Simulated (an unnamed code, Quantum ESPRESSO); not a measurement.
# AlN (P6_3mc): Raman and infrared activity

Aim: Raman and infrared lines of AlN (P6_3mc).

Method: DFT LDA, scalar-relativistic, plane waves, PseudoDojo norm-conserving pseudopotentials, in Quantum ESPRESSO 8.0 development, patched.

Experimental background.

“Electronic structure and chemical bonding anisotropy investigation of wurtzite AlN” (2011, arxiv:1112.6088) quotes from earlier work for AlN, wurtzite (literature value): lattice constant a (a lattice parameter, reported experimental value) 3.111 Å [Literature experimental value cited in the paper's theory part].

“Structural, Surface and Optical Studies of m- and c-Face AlN Crystals Grown by Physical Vapor Transport Method” (2023, pmc:10004678) reports for AlN, wurtzite, by micro-Raman, 532 nm excitation (m-face PVT-grown bulk crystal, 300 K): Raman mode (E2(low)) about 247.6 cm⁻¹; Raman mode (A1(TO)) about 610.4 cm⁻¹ [m-face sample; 325 nm excitation gives 609.2 cm-1]; Raman mode (E2(high)) about 656.1 cm⁻¹ [stress-sensitive mode; residual stress in the crystal is evaluated from it]; Raman mode (E1(TO)) about 669.1 cm⁻¹.

Report form: the programs' logs are mostly left out.

The database entry behind the starting cell differs from later determinations by our own check (inner coordinate u about 0.002 short), so it need not match the best structure at ambient conditions.

### 1. The starting structure

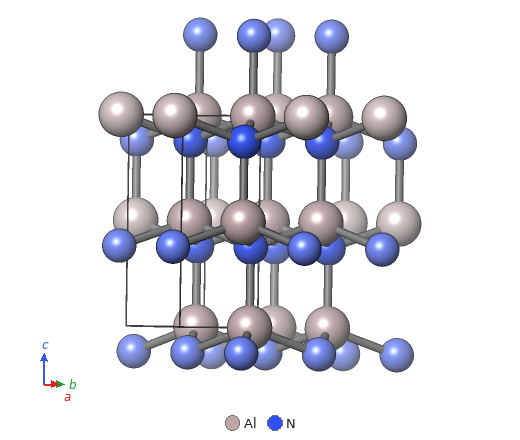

Start, viewed slightly off an axis; aluminium light grey, nitrogen blue. 2×2×1 cells are drawn. Some periodic images of atoms are drawn too.

### 2. A first look

A cheap run with smearing and empty bands tells whether the crystal has a gap, which decides between fixed occupations and smearing later on.

Contents of probe.in:

```
&CONTROL
  calculation = 'scf'
  prefix      = 'x'
  outdir      = './tmp'
  pseudo_dir  = './pseudo'
  tprnfor     = .true.
  tstress     = .true.
  verbosity   = 'high'
/
&SYSTEM
  ibrav       = 0
  nat         = 4
  ntyp        = 2
  ecutwfc     = 72.0
  occupations = 'smearing'
  smearing    = 'gaussian'
  degauss     = 0.01
/
&ELECTRONS
  conv_thr         = 1.0d-07
  mixing_beta      = 0.7
  electron_maxstep = 100
/
ATOMIC_SPECIES
 Al     26.9815  Al.upf
 N      14.0070  N.upf
CELL_PARAMETERS angstrom
     3.113000000    0.000000000    0.000000000
    -1.556500000    2.695937080    0.000000000
     0.000000000    0.000000000    4.981000000
ATOMIC_POSITIONS crystal
 Al     0.333333330   0.666666670   0.000000000
 Al     0.666666670   0.333333330   0.500000000
 N      0.333333330   0.666666670   0.380000000
 N      0.666666670   0.333333330   0.880000000
K_POINTS automatic
 6 6 4 0 0 0
```

Started as:

```console
$ OMP_NUM_THREADS=1 mpirun -n 8 pw.x -nk 8 -in probe.in > probe.out
```

Hardware: 8 MPI ranks of Arm Neoverse V2, shared host.

Numbers from this step:

```yaml
volume_per_atom: 10.45 Å³
pressure: -6.339 GPa
gap_on_the_k_mesh: 4.255 eV
```

A gap of 4.3 eV opens on this mesh, so the crystal is taken as an insulator; the start stands at -6.3 GPa.

### 3. Relaxing the cell and atoms

The harmonic expansion starts where the forces on the atoms vanish, and stress shifts the frequencies, so cell and atoms are relaxed with tight thresholds.

Contents of relax.in:

```
&CONTROL
  calculation   = 'vc-relax'
  prefix        = 'x'
  outdir        = './tmp'
  pseudo_dir    = './pseudo'
  tprnfor       = .true.
  tstress       = .true.
  forc_conv_thr = 2.0d-05
  etot_conv_thr = 1.0d-07
  nstep         = 40
/
&SYSTEM
  ibrav       = 0
  nat         = 4
  ntyp        = 2
  ecutwfc     = 72.0
  occupations = 'fixed'
  nbnd        = 10
/
&ELECTRONS
  conv_thr         = 1.0d-11
  mixing_beta      = 0.7
  electron_maxstep = 100
/
&IONS
/
&CELL
  press_conv_thr = 0.2
/
ATOMIC_SPECIES
 Al     26.9815  Al.upf
 N      14.0070  N.upf
CELL_PARAMETERS angstrom
     3.113000000    0.000000000    0.000000000
    -1.556500000    2.695937080    0.000000000
     0.000000000    0.000000000    4.981000000
ATOMIC_POSITIONS crystal
 Al     0.333333330   0.666666670   0.000000000
 Al     0.666666670   0.333333330   0.500000000
 N      0.333333330   0.666666670   0.380000000
 N      0.666666670   0.333333330   0.880000000
K_POINTS automatic
 9 9 4 0 0 0
```

Started as:

```console
$ OMP_NUM_THREADS=1 mpirun -n 8 pw.x -nk 8 -in relax.in > relax.out
```

Step by step:

```tsv
step	energy less that of the first step (eV)	largest force (eV/Å)	pressure (GPa)	volume (Å³)
1	0.0000	0.1142	-6.31	41.80
2	-0.0268	0.0342	0.30	40.47
3	-0.0269	0.0248	-0.01	40.53
4	-0.0271	0.0091	-0.12	40.54
5	-0.0271	0.0007	-0.05	40.53
6	-0.0271	0.0002	-0.01	40.52
7	-0.0271	0.0001	0.00	40.52
8	-0.0237	0.0000	-0.13	40.52
```

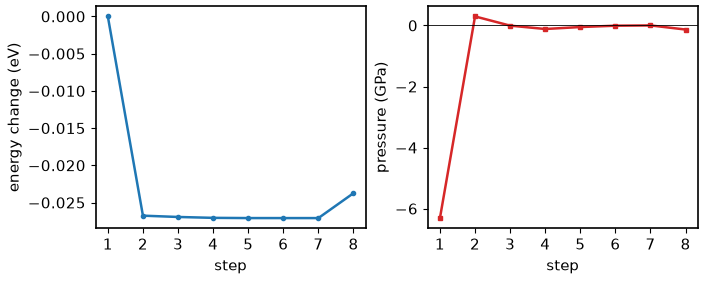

Energy and pressure along the relaxation.

```tsv
conventional cell, symmetrised	before	after	change
a (Å)	3.113	3.081	-1.0 %
b (Å)	3.113	3.081	-1.0 %
c (Å)	4.981	4.930	-1.0 %
volume (Å³/atom)	10.45	10.13	-3.1 %
```

Final coordinates:

```cif
data_structure
_symmetry_space_group_name_H-M 'P 1'
_symmetry_Int_Tables_number 1
_cell_length_a 3.0806
_cell_length_b 3.0806
_cell_length_c 4.9303
_cell_angle_alpha 90.000
_cell_angle_beta 90.000
_cell_angle_gamma 120.000
_cell_volume 40.52
loop_
_atom_site_label
_atom_site_type_symbol
_atom_site_fract_x
_atom_site_fract_y
_atom_site_fract_z
_atom_site_occupancy
Al1 Al 0.33333 0.66667 0.99900 1
Al2 Al 0.66667 0.33333 0.49900 1
N3 N 0.33333 0.66667 0.38100 1
N4 N 0.66667 0.33333 0.88100 1
```

The last row of the table of steps is pw.x's closing run on a basis chosen anew for the final cell, so its energy can jump.

This step gave:

```
volume per atom   : 10.13 Å³
pressure          : -0.1333 GPa
gap on the k-mesh : 4.506 eV
```

The volume changes by -3.1 % from the cell with which this run began.

### 4. Self-consistent run for the response

Perturbation theory inherits every error of the wavefunctions, so the threshold is set near the limit of the arithmetic. With a gap, occupations are fixed, which also allows the response to an electric field.

Contents of scf.in:

```
&CONTROL
  calculation = 'scf'
  prefix      = 'x'
  outdir      = './tmp'
  pseudo_dir  = './pseudo'
  tprnfor     = .true.
  tstress     = .true.
/
&SYSTEM
  ibrav       = 0
  nat         = 4
  ntyp        = 2
  ecutwfc     = 72.0
  occupations = 'fixed'
  nbnd        = 10
/
&ELECTRONS
  conv_thr         = 1.0d-12
  mixing_beta      = 0.7
  electron_maxstep = 100
/
ATOMIC_SPECIES
 Al     26.9815  Al.upf
 N      14.0070  N.upf
CELL_PARAMETERS angstrom
     3.080557190    0.000000000    0.000000000
    -1.540278595    2.667840784    0.000000000
     0.000000000    0.000000000    4.930336414
ATOMIC_POSITIONS crystal
 Al     0.333333333   0.666666667  -0.000995377
 Al     0.666666667   0.333333333   0.499004623
 N      0.333333333   0.666666667   0.380995377
 N      0.666666667   0.333333333   0.880995377
K_POINTS automatic
 9 9 4 0 0 0
```

Started as:

```console
$ OMP_NUM_THREADS=1 mpirun -n 8 pw.x -nk 8 -in scf.in > scf.out
```

The cell stands at -0.13 GPa, close enough for phonons.

### 5. Linear response at Γ

At q = 0 one unit cell holds all displacements; symmetry groups them into irreducible representations that are solved one by one. The response to a field gives ε∞ and the Born charges, which polar modes need. Third-order response adds the Raman tensors.

Contents of ph.in:

```
phonons
&INPUTPH
  prefix = 'x'
  outdir = './tmp'
  fildyn = 'g.dyn'
  tr2_ph = 1.0d-18
  epsil  = .true.
  lraman = .true.
  elop   = .true.
/
0.000000000 0.000000000 0.000000000
```

Started as:

```console
$ OMP_NUM_THREADS=1 mpirun -n 8 ph.x -nk 8 -in ph.in > ph.out
```

This step gave:

* miss of the charge sum rule: 0.001440 e
* largest acoustic frequency at the zone centre before the sum rule: -0.65 cm⁻¹
* highest optical zone-centre mode (no LO-TO term): 737.3 cm⁻¹
* lowest optical zone-centre mode: 241.6 cm⁻¹
* mean high-frequency dielectric constant: 4.419
* largest Born charge in size (third of the trace): 2.562 e

Born charge (rows field, columns displacement), before the sum rule (e), principal values of the symmetric part by kind of site:

```tsv
atom	atoms with these values	low	middle	high	mean
Al1	2	2.51	2.51	2.67	2.56
N3	2	-2.67	-2.51	-2.51	-2.56
```

In full for N3:

```
-2.51  0.00  0.00
 0.00 -2.51  0.00
 0.00  0.00 -2.67
```

High-frequency dielectric tensor:

```
4.35 0.00 0.00
0.00 4.35 0.00
0.00 0.00 4.56
```

The acoustic modes at Γ come out as far as 0.7 cm⁻¹ from zero, where they should vanish, a small numerical error; the Born charges miss their sum rule by 0.0014 e, which is good.

### 6. Zone-centre analysis

A rigid shift of the crystal must cost nothing, but grids and finite bases break this; the acoustic sum rule is imposed before the matrix is diagonalised again. With Born charges the intensities follow, and the static dielectric tensor.

Contents of dynmat.in:

```
&INPUT
  fildyn = 'g.dyn'
  asr    = 'crystal'
  fileig = 'dynmat.eig'
  lperm  = .true.
/
```

Started as:

```console
$ dynmat.x -in dynmat.in > dynmat.out
```

Read from the output:

- mean static dielectric constant: 8.372

Unit eigenvectors of the mass-weighted matrix after the sum rule; no LO-TO term. Modes at Γ, with each element's share of the kinetic energy:

```tsv
mode	frequency (cm⁻¹)	symmetry	Al %	N %
1	0.0	acoustic	66	34
2	0.0	acoustic	66	34
3	0.0	acoustic	66	34
4	241.6	E2	71	29
5	241.6	E2	71	29
6	555.4	B1	100	0
7	626.2	A1	34	66
8	674.2	E2	29	71
9	674.2	E2	29	71
10	684.7	E1	34	66
11	684.7	E1	34	66
12	737.3	B1	0	100
```

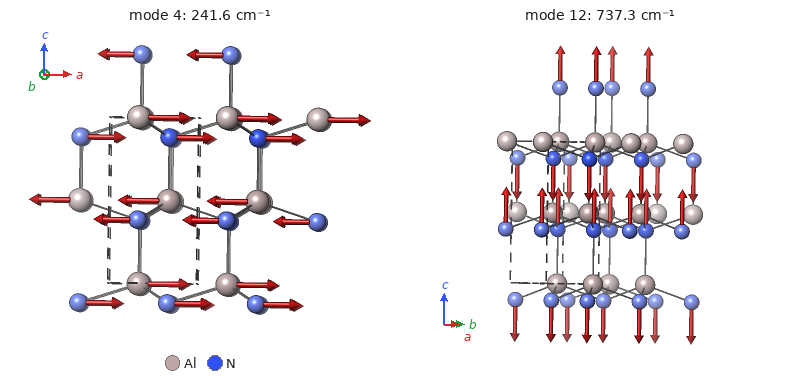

Displacement patterns of modes 4 and 12 at Γ; arrows are exaggerated. 2×2×1 cells are drawn. Some periodic images of atoms are drawn too.

Degenerate modes summed, no LO-TO term. Infrared lines, with heights relative to the strongest:

```tsv
position (cm⁻¹)	lines merged	label	IR intensity, relative
242	2	E2	0.0
555	1	B1	0.0
626	1	A1	57
674	2	E2	0.0
685	2	E1	100
737	1	B1	0.0
```

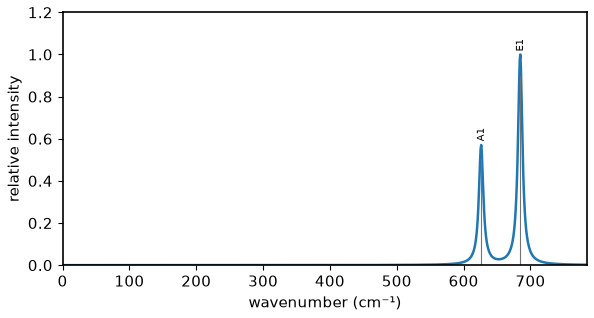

The infrared spectrum, broadened with Lorentzians of width 8 cm⁻¹; bars mark the lines.

Degenerate modes summed. Raman lines, with heights relative to the strongest:

```tsv
position (cm⁻¹)	lines merged	label	Raman activity, relative
242	2	E2	0.6
555	1	B1	0.0
626	1	A1	100
674	2	E2	93
685	2	E1	48
737	1	B1	0.0
```

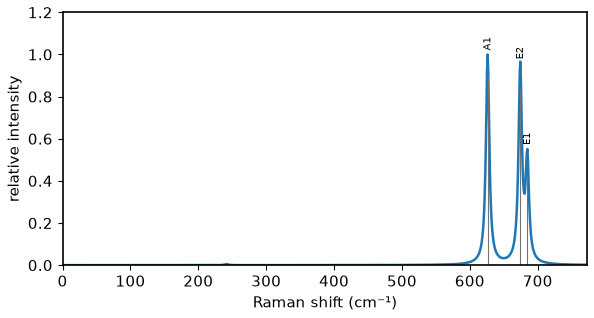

The Raman spectrum, broadened with Lorentzians of width 6 cm⁻¹; bars mark the lines.

Static dielectric tensor (ions relaxed, fixed cell):

```
7.88 0.00 0.00
0.00 7.88 0.00
0.00 0.00 9.35
```

The rule moves no optical mode by more than 0.1 cm⁻¹.

### 7. Sum rules set otherwise: a sum rule for molecules or wires on a crystal

This rule also removes rotations, which suits wires and not a crystal; it is tried to see the harm.

Contents of dynmat.in:

```
&INPUT
  fildyn = 'g.dyn'
  asr    = 'one-dim'
  fileig = 'dynmat.eig'
  lperm  = .true.
/
```

Started as:

```console
$ dynmat.x -in dynmat.in > dynmat.out
```

The program raised no error, yet the settings are not those of a careful run.

The fault: a sum rule for molecules or wires on a crystal; 1 optical mode is projected out to zero frequency, as if it were a rotation.

For a crystal the rule has to be 'simple' or 'crystal'.

Zone-centre frequencies as printed; negative means imaginary. Modes:

```tsv
mode	frequency (cm⁻¹)
1	0
2	0
3	0
4	0
5	243.3
6	459.6
7	555.4
8	626.2
9	676.6
10	684.7
11	687.7
12	737.3
```

### 8. Sum rules set otherwise (asr simple)

The rule can be imposed in more than one way; the choices should agree where the raw error is small.

Contents of dynmat.in:

```
&INPUT
  fildyn = 'g.dyn'
  asr    = 'simple'
  fileig = 'dynmat.eig'
  lperm  = .true.
/
```

Started as:

```console
$ dynmat.x -in dynmat.in > dynmat.out
```

Zone-centre frequencies as printed; negative means imaginary. Modes:

```tsv
mode	frequency (cm⁻¹)
1	0
2	0
3	0
4	241.6
5	241.6
6	555.4
7	626.2
8	674.2
9	674.2
10	684.7
11	684.7
12	737.3
```

Against the first rule no mode moves by more than 0.1 cm⁻¹.

### 9. The LO-TO splitting (1 0 0)

A longitudinal polar mode sets up a macroscopic field that stiffens it; the term hangs on the direction from which q goes to zero.

Contents of dynmat.in:

```
&INPUT
  fildyn = 'g.dyn'
  asr    = 'crystal'
  fileig = 'dynmat.eig'
  q(1)   = 1.0
  q(2)   = 0.0
  q(3)   = 0.0
/
```

Started as:

```console
$ dynmat.x -in dynmat.in > dynmat.out
```

Hardware: 1 thread.

Read from the output:

```yaml
highest_mode_moved_by_the_lo_to_term: 921.9 cm⁻¹
```

Zone-centre frequencies as printed; negative means imaginary. Modes:

```tsv
mode	frequency (cm⁻¹)
1	0
2	0
3	0
4	241.6
5	241.6
6	555.4
7	626.2
8	674.2
9	674.2
10	684.7
11	737.3
12	921.9
```

The field moves one mode, from 685 to 922 cm⁻¹; the others stay.

### 10. The LO-TO splitting (0 0 1)

Contents of dynmat.in:

```
&INPUT
  fildyn = 'g.dyn'
  asr    = 'crystal'
  fileig = 'dynmat.eig'
  q(1)   = 0.0
  q(2)   = 0.0
  q(3)   = 1.0
/
```

Started as:

```console
$ dynmat.x -in dynmat.in > dynmat.out
```

Numbers from this step:

```
highest mode moved by the LO-TO term : 896.5 cm⁻¹
```

Zone-centre frequencies as printed; negative means imaginary. Modes:

```tsv
mode	frequency (cm⁻¹)
1	0
2	0
3	0
4	241.6
5	241.6
6	555.4
7	674.2
8	674.2
9	684.7
10	684.7
11	737.3
12	896.5
```

The field moves one mode, from 626 to 896 cm⁻¹; the others stay.

### 11. The LO-TO splitting (1 1 1)

Contents of dynmat.in:

```
&INPUT
  fildyn = 'g.dyn'
  asr    = 'crystal'
  fileig = 'dynmat.eig'
  q(1)   = 1.0
  q(2)   = 1.0
  q(3)   = 1.0
/
```

Started as:

```console
$ dynmat.x -in dynmat.in > dynmat.out
```

Hardware: 1 thread.

Read from the output:

* highest mode moved by the LO-TO term: 914.3 cm⁻¹

Zone-centre frequencies as printed; negative means imaginary. Modes:

```tsv
mode	frequency (cm⁻¹)
1	0
2	0
3	0
4	241.6
5	241.6
6	555.4
7	645.4
8	674.2
9	674.2
10	684.7
11	737.3
12	914.3
```

The field moves 2 modes; the highest of them now lies at 914 cm⁻¹, where the highest that moved away lay at 685.

### 12. The same in the unnamed code

A second program on the same cell, potentials, cutoff and meshes tests the implementation of the phonon response, not its convergence. Its field response is summed in its own way. Its k mesh is centred on Γ.

This step: DFT LDA, scalar-relativistic, plane waves, PseudoDojo norm-conserving pseudopotentials (unnamed code).

Contents of input.yaml:

```yaml
crystal:
  lattice:
    - [3.0805571897, 0.0, 0.0]
    - [-1.5402785946, 2.6678407843, 0.0]
    - [0.0, 0.0, 4.930336414]
  atoms:
    - { symbol: Al, position: [0.3333333333, 0.6666666667, -0.0009953768] }
    - { symbol: Al, position: [0.6666666667, 0.3333333333, 0.4990046232] }
    - { symbol: "N", position: [0.3333333333, 0.6666666667, 0.3809953768] }
    - { symbol: "N", position: [0.6666666667, 0.3333333333, 0.8809953768] }
kpoints:
  mp_grid: { grid: [9, 9, 4] }
hamiltonian:
  xc: lda
  pseudopotentials: { kind: nc, accuracy: standard }
scf:
  occupations: { method: fixed }
output:
  eigenvalues: true
basis:
  ecutwfc: 979.61
phonons:
  method: dfpt
  dielectric: true
  rigid_motions: translations
  raman: true
```

Started as:

```console
$ dft run input.yaml --threads 8 --pin off --max-ram 16384MiB --backend cpu --events-out ev --progress --plain --runs-dir out
```

Elapsed: 83 s, on 8 threads; peak memory 2.1 GiB.

Numbers from this step:

| Quantity | Value |
| --- | --- |
| sum-rule residual before enforcement | 1.52e-4 eV/Å² |
| miss of the charge sum rule | 7.24e-4 e |
| estimated error of the dielectric tensor | 0.01282 |
| estimated error of the Born charges | 0.01007 e |
| mean high-frequency dielectric constant | 4.417 |
| mean static dielectric constant | 8.371 |
| highest mode moved by the LO-TO term | 922.0 cm⁻¹ |

Transverse modes. Lines of the infrared spectrum (strongest = 100):

```tsv
position (cm⁻¹)	label	IR intensity ((D/Å)²/amu), degenerate modes summed, relative
242	E2	0.0
555	B1	0.0
626	A1	57
674	E2	0.0
685	E1	100
737	B1	0.0
```

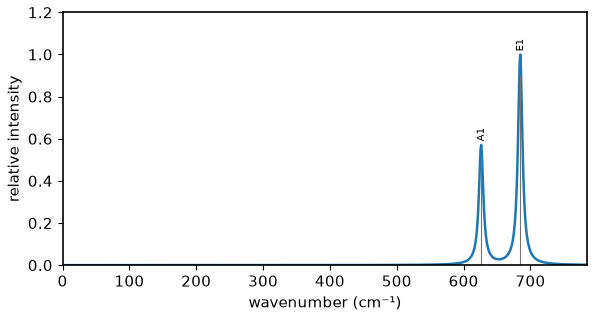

The infrared spectrum, broadened with Lorentzians of width 8 cm⁻¹; bars mark the lines.

Activity x (w_L - w)^4 (n + 1)/w, 532 nm, 300 K. Raman lines, with heights relative to the strongest:

```tsv
position (cm⁻¹)	label	Stokes intensity, strongest 100
242	E2	2.2
555	B1	0.0
626	A1	100
674	E2	84
685	E1	42
737	B1	0.0
```

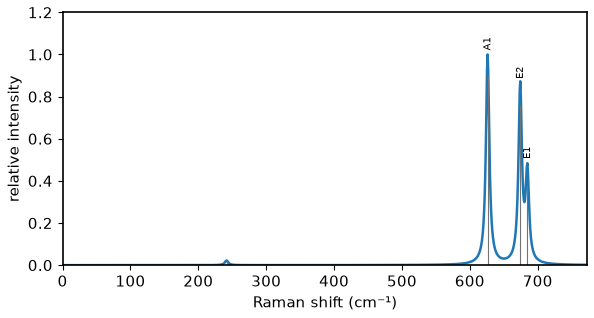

The Raman spectrum, broadened with Lorentzians of width 6 cm⁻¹; bars mark the lines.

The log warns that the force constants on this k mesh are to be taken as unconverged.

### 13. The two compared: QE PseudoDojo and the unnamed code, PseudoDojo

Numbers from this step:

| Property | Result |
| --- | --- |
| root-mean-square difference | 0 cm⁻¹ |
| largest difference | 0.01 cm⁻¹ |

Frequencies side by side, by row:

```tsv
q (reciprocal lattice)	mode	QE PseudoDojo (cm⁻¹)	unnamed code, PseudoDojo (cm⁻¹)
0 0 0	1	0	0
0 0 0	2	0	0
0 0 0	3	0	0
0 0 0	4	241.6	241.6
0 0 0	5	241.6	241.6
0 0 0	6	555.4	555.4
0 0 0	7	626.2	626.2
0 0 0	8	674.2	674.2
0 0 0	9	674.2	674.2
0 0 0	10	684.7	684.7
0 0 0	11	684.7	684.7
0 0 0	12	737.3	737.3
```

The two runs side by side. Further quantities:

```tsv
quantity	QE PseudoDojo	unnamed code, PseudoDojo
mean ε∞	4.419	4.417
largest Born charge in size (e; the first before, the second after the charge sum rule)	2.562	2.562
summed IR intensity ((D/Å)²/amu)	98.63	98.64
summed Raman activity (Å⁴/amu)	50.34	50.82
```

At the zone centre the largest difference (acoustic modes at Γ apart) is 0.001 % of the highest mode.

### 14. What came out

```
space group after relaxation                                           : P6_3mc
volume per atom                                                        : 10.1 Å³
gap on the k-mesh                                                      : 4.51 eV
highest optical zone-centre mode (no LO-TO term)                       : 737.3 cm⁻¹
lowest optical zone-centre mode                                        : 241.6 cm⁻¹
highest mode moved by the LO-TO term                                   : 921.9 cm⁻¹
mean high-frequency dielectric constant                                : 4.42
largest Born charge in size (third of the trace)                       : 2.56 e
mean static dielectric constant                                        : 8.37
imaginary optical modes at the zone centre (no q mesh in this session) : none
largest difference from the unnamed code, PseudoDojo                             : 0.01 cm⁻¹
```

The largest Raman activity of AlN (P6_3mc) lies at 626 cm⁻¹ and the strongest infrared line at 685 cm⁻¹ (transverse modes). At the LDA level the optical modes of AlN (P6_3mc) at the zone centre (no LO-TO term) run from 242 to 737 cm⁻¹. Along the directions run, the highest mode that the macroscopic field moves lies at 922 cm⁻¹. Lattice motion raises the mean dielectric constant from 4.419 to 8.372. The Born charge of Al is 2.562 e against a formal charge of +3, somewhat under it. Of the 9 optical modes, 4 are Raman active alone, 2 are silent and 3 are both infrared and Raman active. QE PseudoDojo and the unnamed code, PseudoDojo agree to 0.01 cm⁻¹ (0.001 % of the highest mode compared) on all solved modes but the acoustic ones at Γ, without the LO-TO term. These are harmonic frequencies at zero temperature: anharmonic shifts and linewidths and thermal expansion are left out. The relaxation ran at 72 Ry, under the 84 Ry recommended for these files; the stress of so short a basis can leave the cell about one per cent too small. The unnamed code warns that the cutoff lies 14 % under the one recommended for these files; agreement at one cutoff is not convergence. The unnamed code's log warns that force constants on this k mesh are to be taken as unconverged, an error that the frequencies of both programs share. The build is a development version in which the Raman tensors of release 7.5 are mended; dynmat.x leaves out the electro-optic term of LO lines.

Calculation against experiment:

| quantity | measured | LDA PseudoDojo norm-conserving, Quantum ESPRESSO |
| --- | --- | --- |
| lattice constant a (Å) | 3.111 | 3.081 (-1.0 %) |
| Raman mode, E2(low) (cm⁻¹) | 247.6 | 242 (-2.4 %) |
| Raman mode, A1(TO) (cm⁻¹) | 610.4 | 626 (+2.6 %) |
| Raman mode, E2(high) (cm⁻¹) | 656.1 | 674 (+2.8 %) |
| Raman mode, E1(TO) (cm⁻¹) | 669.1 | 685 (+2.3 %) |

Measured values from arxiv:1112.6088 (2011) and pmc:10004678 (2023).

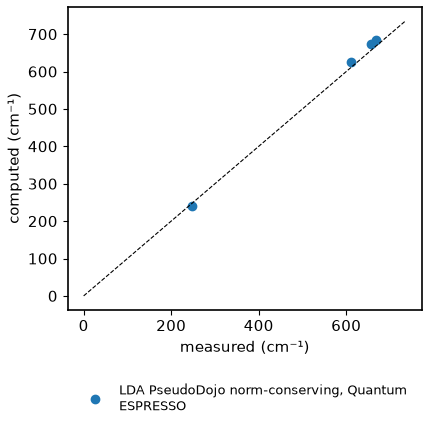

Computed against measured frequencies; the dashed line marks agreement.

How well it matches: Measured modes were matched to the nearest mode of that symmetry; at LDA PseudoDojo norm-conserving, Quantum ESPRESSO, 4 of them have a partner, and the computed frequencies miss them by 2.5 % on average (mean signed +1.3 %), which is good agreement. The lattice constant a is off by -1.0 %: fair agreement. The grades are ours: good and fair within 0.7 and 1.5 % for the lattice constant a and 3 and 7 % for the Raman mode. Zero-point motion and thermal expansion (measured at up to 300 K) are not in the computed lattice constants and Raman mode. Limits of convergence are named above.

[Host names and launcher messages were left out of these logs when they were recorded.]

[Logs are printed without paths, hosts, clocks, repeated set-up lines and the standing remarks that a program may print on its own settings, such as how far it seeks lower states.]

[Hosts, paths, dates, database ids (printed as entryN), source tags and the programs' standing remarks are cut or masked in the printed files.]
